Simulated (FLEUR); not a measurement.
# Magnetic state of Mn3GeC from several starts, part 2 of 2

Aim: find out whether Mn3GeC carries moments, and which collinear order costs least.

FLEUR MaX-R8.1; PBE; all-electron FLAPW, Dirac cores, scalar-relativistic bands.

So far. Step 2 (Start 1: ferro +++): After 38 cycles the largest moment stands at 1.06 μB.

## (3) Start 2: ferri ++-

Reversing part of the moments tests the sign of the couplings between them.

Contents of inp.xml:

```
<?xml version="1.0" encoding="UTF-8" standalone="no"?>
<fleurInput fleurInputVersion="0.39">
   <comment>
      Mn3GeC
   </comment>
   <calculationSetup>
      <cutoffs Kmax="4.4" Gmax="13.2" GmaxXC="13.2" numbands="0"/>
      <scfLoop itmax="90" minDistance="0.00002" maxIterBroyd="15" imix="Anderson" alpha="0.05" precondParam="0.0" spinf="2.0" sdNocoIR="T"/>
      <coreElectrons ctail="T" frcor="F" kcrel="0" coretail_lmax="0"/>
      <xcFunctional name="pbe" relativisticCorrections="F"/>
      <magnetism jspins="2"/>
      <soc l_soc="F" theta="0.0" phi="0.0" spav="F"/>
      <expertModes spex="0" secvar="F"/>
      <geometryOptimization l_f="F" forcealpha="1.0" forcemix="BFGS" epsdisp="0.00001" epsforce="0.00001"/>
      <ldaU l_linMix="F" mixParam="0.05" spinf="1.0"/>
   </calculationSetup>
   <cell>
      <bzIntegration valenceElectrons="63.0" mode="hist" fermiSmearingEnergy="0.00293995">
         <kPointListSelection listName="default-1"/>
         <xi:include xmlns:xi="http://www.w3.org/2001/XInclude" href="kpts.xml"> </xi:include>
      </bzIntegration>
      <xi:include xmlns:xi="http://www.w3.org/2001/XInclude" href="sym.xml"> </xi:include>
      <bulkLattice scale="1.0">
         <bravaisMatrix>
            <row-1>    7.1684152714649052     0.0000000000000000     0.0000000000000000</row-1>
            <row-2>    0.0000000000000000     7.1684152714649052     0.0000000000000000</row-2>
            <row-3>    0.0000000000000000     0.0000000000000000     7.1684152714649052</row-3>
         </bravaisMatrix>
      </bulkLattice>
   </cell>
   <atomSpecies>
      <species name="Manganese 3.502" element="Mn" atomicNumber="25">
         <mtSphere radius="2.23" gridPoints="737" logIncrement="0.016"/>
         <atomicCutoffs lmax="8" lnonsphr="6"/>
         <electronConfig flipSpins="F">
            <coreConfig>(1s1/2) (2s1/2) (2p1/2) (2p3/2)</coreConfig>
            <valenceConfig>(3s1/2) (3p1/2) (3p3/2) (4s1/2) (3d3/2) (3d5/2)</valenceConfig>
            <stateOccupation state="(3d3/2)" spinUp="1.251" spinDown="0.749"/>
            <stateOccupation state="(3d5/2)" spinUp="3.0" spinDown="0.0"/>
         </electronConfig>
         <energyParameters s="4" p="4" d="3" f="4"/>
         <lo type="SCLO" l="0" n="3" eDeriv="0"/>
         <lo type="SCLO" l="1" n="3" eDeriv="0"/>
      </species>
      <species name="Manganese -3.502" element="Mn" atomicNumber="25">
         <mtSphere radius="2.23" gridPoints="737" logIncrement="0.016"/>
         <atomicCutoffs lmax="8" lnonsphr="6"/>
         <electronConfig flipSpins="F">
            <coreConfig>(1s1/2) (2s1/2) (2p1/2) (2p3/2)</coreConfig>
            <valenceConfig>(3s1/2) (3p1/2) (3p3/2) (4s1/2) (3d3/2) (3d5/2)</valenceConfig>
            <stateOccupation state="(3d3/2)" spinUp="0.749" spinDown="1.251"/>
            <stateOccupation state="(3d5/2)" spinUp="0.0" spinDown="3.0"/>
         </electronConfig>
         <energyParameters s="4" p="4" d="3" f="4"/>
         <lo type="SCLO" l="0" n="3" eDeriv="0"/>
         <lo type="SCLO" l="1" n="3" eDeriv="0"/>
      </species>
      <species name="Germanium (Ge)" element="Ge" atomicNumber="32">
         <mtSphere radius="2.71" gridPoints="895" logIncrement="0.014"/>
         <atomicCutoffs lmax="10" lnonsphr="8"/>
         <electronConfig flipSpins="F">
            <coreConfig>(1s1/2) (2s1/2) (2p1/2) (2p3/2) (3s1/2) (3p1/2) (3p3/2)</coreConfig>
            <valenceConfig>(4s1/2) (3d3/2) (3d5/2) (4p1/2) (4p3/2)</valenceConfig>
            <stateOccupation state="(4p1/2)" spinUp="0.333333" spinDown="0.333333"/>
            <stateOccupation state="(4p3/2)" spinUp="0.666667" spinDown="0.666667"/>
         </electronConfig>
         <energyParameters s="4" p="4" d="3" f="4"/>
      </species>
      <species name="Carbon (C)" element="C" atomicNumber="6">
         <mtSphere radius="1.26" gridPoints="417" logIncrement="0.024"/>
         <atomicCutoffs lmax="6" lnonsphr="4"/>
         <electronConfig flipSpins="F">
            <coreConfig>(1s1/2)</coreConfig>
            <valenceConfig>(2s1/2) (2p1/2) (2p3/2)</valenceConfig>
            <stateOccupation state="(2p1/2)" spinUp="0.333333" spinDown="0.333333"/>
            <stateOccupation state="(2p3/2)" spinUp="0.666667" spinDown="0.666667"/>
         </electronConfig>
         <energyParameters s="2" p="2" d="3" f="4"/>
      </species>
   </atomSpecies>
   <atomGroups>
      <atomGroup species="Manganese 3.502">
         <relPos label="                   1">1.000/2.000 .0000000000 1.000/2.000</relPos>
         <relPos label="                   2">.0000000000 1.000/2.000 1.000/2.000</relPos>
         <force calculate="T" relaxXYZ="TTT"/>
      </atomGroup>
      <atomGroup species="Manganese -3.502">
         <relPos label="                   3">1.000/2.000 1.000/2.000 .0000000000</relPos>
         <force calculate="T" relaxXYZ="TTT"/>
      </atomGroup>
      <atomGroup species="Germanium (Ge)">
         <relPos label="                   4">.0000000000 .0000000000 .0000000000</relPos>
         <force calculate="T" relaxXYZ="TTT"/>
      </atomGroup>
      <atomGroup species="Carbon (C)">
         <relPos label="                   5">1.000/2.000 1.000/2.000 1.000/2.000</relPos>
         <force calculate="T" relaxXYZ="TTT"/>
      </atomGroup>
   </atomGroups>
   <output dos="F" band="F" slice="F">
      <bandDOS minEnergy="-.5*Htr" maxEnergy="0.5*Htr" sigma="0.015" storeEVData="T"/>
      <plotting iplot="0" polar="F">
         <plot TwoD="T" vec1="  1.0  0.0  0.0" vec2="  0.0  1.0  0.0" vec3="  0.0  0.0  1.0" zero="  0.0  0.0  0.0" file="plot"/>
      </plotting>
      <moessbauerParams electricFieldGradient="F" isomerShift="F" coreHyperfine="F" valenceHyperfine="F"/>
   </output>
</fleurInput>
```

Contents of crystal.txt:

```
Mn3GeC
&input film=F cartesian=F /
3.79336200000  0.00000000000  0.00000000000
0.00000000000  3.79336200000  0.00000000000
0.00000000000  0.00000000000  3.79336200000
1.8897261246
1.0 1.0 1.0

5
25 0.50000000000  0.00000000000  0.50000000000 : 3.502
25 0.00000000000  0.50000000000  0.50000000000 : 3.502
25 0.50000000000  0.50000000000  0.00000000000 : -3.502
32 0.00000000000  0.00000000000  0.00000000000
6 0.50000000000  0.50000000000  0.50000000000

&kpt div1=8 div2=8 div3=8 gamma=T /
```

Command:

```console
$ OMP_NUM_THREADS=1 inpgen -f crystal.txt > inpgen.log  # inp.xml is then edited as shown
$ OMP_NUM_THREADS=1 mpirun -n 4 fleur_MPI > fleur.log
```

The program printed:

```text
[banner, memory and clock lines left out]
Welcome to FLEUR        (www.flapw.de)
      MaX-Release 8.1          (www.max-centre.eu)

 ========== k-point set info ==========
 Selected k-point list: default-1
 k-point list type: mesh
 0 x 0 x 0
 Number of k points: 76

 ------------Calculation Setup---------------------------
 Number of PE/node        :            4
 Number of OMP-threads    :            1
 k-points in parallel     :            4
 pe's per k-point         :            1
 No of k-point loops      :           19
 Eigenvalue solver        :       lapack
 Number of basis functions:          582
 Approximate size of matrices (H+S) per k-point:         0.005 GB
Nuclear radius smaller than smallest radial mesh point for atom type 4 -- skipping its core isomer shift
 Iteration:     1   Distance:      25.01728810 me/bohr^3
Nuclear radius smaller than smallest radial mesh point for atom type 4 -- skipping its core isomer shift
 Iteration:     2   Distance:      21.18099583 me/bohr^3
Nuclear radius smaller than smallest radial mesh point for atom type 4 -- skipping its core isomer shift
 Iteration:     3   Distance:      14.60575598 me/bohr^3
Nuclear radius smaller than smallest radial mesh point for atom type 4 -- skipping its core isomer shift
 Iteration:     4   Distance:      14.38520610 me/bohr^3
Nuclear radius smaller than smallest radial mesh point for atom type 4 -- skipping its core isomer shift
 Iteration:     5   Distance:      12.39218189 me/bohr^3
Nuclear radius smaller than smallest radial mesh point for atom type 4 -- skipping its core isomer shift
 Iteration:     6   Distance:      11.68137796 me/bohr^3
Nuclear radius smaller than smallest radial mesh point for atom type 4 -- skipping its core isomer shift
 Iteration:     7   Distance:       8.96053253 me/bohr^3
Nuclear radius smaller than smallest radial mesh point for atom type 4 -- skipping its core isomer shift
 Iteration:     8   Distance:       8.03250300 me/bohr^3
Nuclear radius smaller than smallest radial mesh point for atom type 4 -- skipping its core isomer shift
 Iteration:     9   Distance:       7.13921064 me/bohr^3
Nuclear radius smaller than smallest radial mesh point for atom type 4 -- skipping its core isomer shift
 Iteration:    10   Distance:       3.97147517 me/bohr^3
Nuclear radius smaller than smallest radial mesh point for atom type 4 -- skipping its core isomer shift
[... 34 iterations left out ...]
 Iteration:    45   Distance:       0.00030964 me/bohr^3
Nuclear radius smaller than smallest radial mesh point for atom type 4 -- skipping its core isomer shift
 Iteration:    46   Distance:       0.00030549 me/bohr^3
Nuclear radius smaller than smallest radial mesh point for atom type 4 -- skipping its core isomer shift
 Iteration:    47   Distance:       0.00024792 me/bohr^3
Nuclear radius smaller than smallest radial mesh point for atom type 4 -- skipping its core isomer shift
 Iteration:    48   Distance:       0.00016337 me/bohr^3
Nuclear radius smaller than smallest radial mesh point for atom type 4 -- skipping its core isomer shift
 Iteration:    49   Distance:       0.00011506 me/bohr^3
Nuclear radius smaller than smallest radial mesh point for atom type 4 -- skipping its core isomer shift
 Iteration:    50   Distance:       0.00007700 me/bohr^3
Nuclear radius smaller than smallest radial mesh point for atom type 4 -- skipping its core isomer shift
 Iteration:    51   Distance:       0.00005067 me/bohr^3
Nuclear radius smaller than smallest radial mesh point for atom type 4 -- skipping its core isomer shift
 Iteration:    52   Distance:       0.00004686 me/bohr^3
Nuclear radius smaller than smallest radial mesh point for atom type 4 -- skipping its core isomer shift
 Iteration:    53   Distance:       0.00002663 me/bohr^3
Nuclear radius smaller than smallest radial mesh point for atom type 4 -- skipping its core isomer shift
 Iteration:    54   Distance:       0.00001491 me/bohr^3

 ********************************************************************
 Run finished successfully
 Stop message:
   all done
 ********************************************************************

--- out.xml (last complete iteration) ---
<iteration numberForCurrentRun="   54" overallNumber="   54">
         [... left out ...]
         <bandgap value="0.0044722290" units="eV"/>
         <sumValenceSingleParticleEnergies value="-30.5150059262" units="Htr"/>
         <FermiEnergy value="0.5134586989" units="Htr"/>
         <valenceDensity>
            <mtCharges spin="1">
               <mtCharge atomType="1" total="7.5516481" s="1.1443409" p="3.1823472" d="3.1994141" f="0.0198136"/>
               <mtCharge atomType="2" total="5.9444076" s="1.1263964" p="3.1681735" d="1.6231263" f="0.0203200"/>
               <mtCharge atomType="3" total="6.7472335" s="0.6907344" p="0.9390950" d="5.0668755" f="0.0364835"/>
               <mtCharge atomType="4" total="0.8778661" s="0.3054260" p="0.5628246" d="0.0087696" f="0.0007568"/>
            </mtCharges>
            <mtCharges spin="2">
               <mtCharge atomType="1" total="6.2725826" s="1.1315382" p="3.1724927" d="1.9416773" f="0.0206284"/>
               <mtCharge atomType="2" total="7.8712440" s="1.1502192" p="3.1888790" d="3.5065379" f="0.0199758"/>
               <mtCharge atomType="3" total="6.7821143" s="0.6934605" p="0.9775597" d="5.0634616" f="0.0348783"/>
               <mtCharge atomType="4" total="0.8935951" s="0.3070394" p="0.5770260" d="0.0086871" f="0.0007585"/>
            </mtCharges>
            <spinDependentCharge spin="1" total="31.7878767" interstitial="3.1150731" mtSpheres="28.6728035"/>
            <spinDependentCharge spin="2" total="31.2121233" interstitial="3.1200049" mtSpheres="28.0921184"/>
            <totalCharge value="63.0000000000"/>
         </valenceDensity>
         [... left out ...]
         <magneticMomentsInMTSpheres units="muBohr">
            <globalMagMoment atomType="1" vec="0.00000   0.00000   1.27907"/>
            <localMagMoment atomType="1" vec="0.00000   0.00000   1.27907"/>
            <globalMagMoment atomType="2" vec="0.00000   0.00000  -1.92684"/>
            <localMagMoment atomType="2" vec="0.00000   0.00000  -1.92684"/>
            <globalMagMoment atomType="3" vec="0.00000   0.00000  -0.03488"/>
            <localMagMoment atomType="3" vec="0.00000   0.00000  -0.03488"/>
            <globalMagMoment atomType="4" vec="0.00000   0.00000  -0.01573"/>
            <localMagMoment atomType="4" vec="0.00000   0.00000  -0.01573"/>
         </magneticMomentsInMTSpheres>
         [... left out ...]
         <totalEnergy value="    -5613.1380752898" units="Htr">
            <sumOfEigenvalues value="    -3220.8695643599">
               <coreElectrons value="-3190.3545584337"/>
               <valenceElectrons value="-30.5150059262"/>
            </sumOfEigenvalues>
            <densityCoulombPotentialIntegral value="-8607.8560357680"/>
            <densityEffectivePotentialIntegral value="-8922.4012941595"/>
            <chargeDenXCDenIntegral value="-242.2688610129"/>
            <FockExchangeEnergyValence value="0.0000000000"/>
            <FockExchangeEnergyCore value="0.0000000000"/>
         [... left out ...]
            <tkbTimesEntropy value="0.0035165609"/>
            <freeEnergy value="-5613.1415918507"/>
            <extrapolationTo0K value="-5613.1398335702"/>
         </totalEnergy>
         <densityConvergence units="me/bohr^3">
            <chargeDensity spin="1" distance="0.0000081262"/>
            <chargeDensity spin="2" distance="0.0000083722"/>
            <overallChargeDensity distance="0.0000070734"/>
            <spinDensity distance="0.0000149073"/>
         </densityConvergence>
      </iteration>
```

Wall time 3 min (4 MPI ranks of Intel Xeon 6975P-C (Granite Rapids), shared host); peak memory 0.4 GiB.

Spin moment in the muffin-tin sphere by atom:

```tsv
atom	spin moment in the muffin-tin sphere (μB)
Mn1	1.28
Mn2	1.28
Mn3	-1.93
Ge4	-0.03
C5	-0.02
```

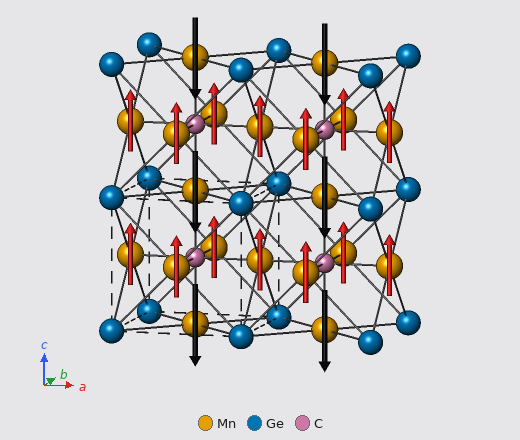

Spin moment in the muffin-tin sphere as arrows, the longest 1.93 μB. Up and down stand for the sign. Arrows give size and sign along the axis of quantisation, drawn up and down the page. The two directions have two colours. 2×1×2 cells are drawn. Some periodic images of atoms are drawn too.

This step gave:

```yaml
free_energy: -152741.3639 eV
program_s_band_gap_on_this_mesh_in_a_metal_only_a_level_spacing: 0.004472 eV
magnetization: 0.5758 μB
final_state: ferrimagnetic
```

It lies 34.9 meV a seeded atom over the first start, and its largest moment is 1.93 μB against 1.06 μB.

## (4) Start 3: no spin polarisation

A spinless run gives the zero against which the gain from the moments is read.

Changes to inp.xml since step 3:

```diff
@@ -10,3 +10,3 @@
       <xcFunctional name="pbe" relativisticCorrections="F"/>
-      <magnetism jspins="2"/>
+      <magnetism jspins="1"/>
       <soc l_soc="F" theta="0.0" phi="0.0" spav="F"/>
@@ -31,3 +31,3 @@
    <atomSpecies>
-      <species name="Manganese 3.502" element="Mn" atomicNumber="25">
+      <species name="Manganese (Mn)" element="Mn" atomicNumber="25">
          <mtSphere radius="2.23" gridPoints="737" logIncrement="0.016"/>
@@ -37,17 +37,4 @@
             <valenceConfig>(3s1/2) (3p1/2) (3p3/2) (4s1/2) (3d3/2) (3d5/2)</valenceConfig>
-            <stateOccupation state="(3d3/2)" spinUp="1.251" spinDown="0.749"/>
-            <stateOccupation state="(3d5/2)" spinUp="3.0" spinDown="0.0"/>
-         </electronConfig>
-         <energyParameters s="4" p="4" d="3" f="4"/>
-         <lo type="SCLO" l="0" n="3" eDeriv="0"/>
-         <lo type="SCLO" l="1" n="3" eDeriv="0"/>
-      </species>
-      <species name="Manganese -3.502" element="Mn" atomicNumber="25">
-         <mtSphere radius="2.23" gridPoints="737" logIncrement="0.016"/>
-         <atomicCutoffs lmax="8" lnonsphr="6"/>
-         <electronConfig flipSpins="F">
-            <coreConfig>(1s1/2) (2s1/2) (2p1/2) (2p3/2)</coreConfig>
-            <valenceConfig>(3s1/2) (3p1/2) (3p3/2) (4s1/2) (3d3/2) (3d5/2)</valenceConfig>
-            <stateOccupation state="(3d3/2)" spinUp="0.749" spinDown="1.251"/>
-            <stateOccupation state="(3d5/2)" spinUp="0.0" spinDown="3.0"/>
+            <stateOccupation state="(3d3/2)" spinUp="1.000000" spinDown="1.000000"/>
+            <stateOccupation state="(3d5/2)" spinUp="1.500000" spinDown="1.500000"/>
          </electronConfig>
@@ -81,8 +68,5 @@
    <atomGroups>
-      <atomGroup species="Manganese 3.502">
+      <atomGroup species="Manganese (Mn)">
          <relPos label="                   1">1.000/2.000 .0000000000 1.000/2.000</relPos>
          <relPos label="                   2">.0000000000 1.000/2.000 1.000/2.000</relPos>
-         <force calculate="T" relaxXYZ="TTT"/>
-      </atomGroup>
-      <atomGroup species="Manganese -3.502">
          <relPos label="                   3">1.000/2.000 1.000/2.000 .0000000000</relPos>
```

Contents of crystal.txt:

```
Mn3GeC
&input film=F cartesian=F /
3.79336200000  0.00000000000  0.00000000000
0.00000000000  3.79336200000  0.00000000000
0.00000000000  0.00000000000  3.79336200000
1.8897261246
1.0 1.0 1.0

5
25 0.50000000000  0.00000000000  0.50000000000
25 0.00000000000  0.50000000000  0.50000000000
25 0.50000000000  0.50000000000  0.00000000000
32 0.00000000000  0.00000000000  0.00000000000
6 0.50000000000  0.50000000000  0.50000000000

&kpt div1=8 div2=8 div3=8 gamma=T /
```

The program printed:

```text
[banner, memory and clock lines left out]
Welcome to FLEUR        (www.flapw.de)
      MaX-Release 8.1          (www.max-centre.eu)

 ========== k-point set info ==========
 Selected k-point list: default-1
 k-point list type: mesh
 0 x 0 x 0
 Number of k points: 36

 [... set-up left out ...]
 Iteration:     1   Distance:      23.40516028 me/bohr^3
Nuclear radius smaller than smallest radial mesh point for atom type 3 -- skipping its core isomer shift
 Iteration:     2   Distance:      19.81224674 me/bohr^3
[...]
<FermiEnergy value="0.5017606187" units="Htr"/>
         [... left out ...]
         <totalEnergy value="    -5613.1233967133" units="Htr">
            <sumOfEigenvalues value="    -3221.9162831960">
               <coreElectrons value="-3190.9328660150"/>
               <valenceElectrons value="-30.9834171810"/>
            </sumOfEigenvalues>
         [... left out ...]
            <freeEnergy value="-5613.1305908632"/>
            <extrapolationTo0K value="-5613.1269937883"/>
         </totalEnergy>
         <densityConvergence units="me/bohr^3">
            <chargeDensity spin="1" distance="0.0000070695"/>
         </densityConvergence>
      </iteration>
```

The job ended after 20 s (4 MPI ranks; peak memory 0.28 GiB; 80 s of CPU time).

Read from the output:

- free energy: -152741.0646 eV
- program's band gap on this mesh (in a metal only a level spacing): 0.001403 eV
- final state: non-magnetic (no spin polarisation)

It lies 135 meV a seeded atom over the first start.

## (5) Ranking

Free energies are divided by the number of seeded atoms.

Orders:

```tsv
start	final state	typed order kept	energy over the lowest (meV a seeded atom)	largest sphere moment (μB)	net moment (μB a primitive cell)	mesh matched	CPU time (s)
ferro +++	ferromagnetic, with opposed induced moments	yes	0	1.064	2.997	yes	261.4
ferri ++-	ferrimagnetic	yes	34.89	1.927	0.5758	yes	726
no spin polarisation	non-magnetic	-	134.7	0	0	yes	79.62
```

## (6) Summary of results

| Item | Value |
| --- | --- |
| lowest state found | ferromagnetic (typed ferro +++) |
| largest site spin moment | 1.06 μB |
| next finished state | ferrimagnetic, 34.9 meV a seeded atom higher |
| energy gained by spin polarisation | 135 meV a seeded atom |

The lowest state found is ferromagnetic, reached from the start ferro +++, with moments up to 1.06 μB. The next finished state costs 35 meV a seeded atom. Only 3 starts were tried; other patterns of signs, canted and longer-period orders were not.

[Logs and program files are shortened in this print: banners, set-up blocks, solver, clock and traceback lines can be left out without a mark of their own.]

[Logs are printed without paths, hosts, clocks, repeated set-up lines and the standing remarks that a program may print on its own settings, such as how far it seeks lower states.]

[Hosts, paths, dates, database ids (printed as entryN), source tags and the programs' standing remarks are cut or masked in the printed files.]

[Where a cell is said to come from a database of computed structures, the database is the Materials Project.]
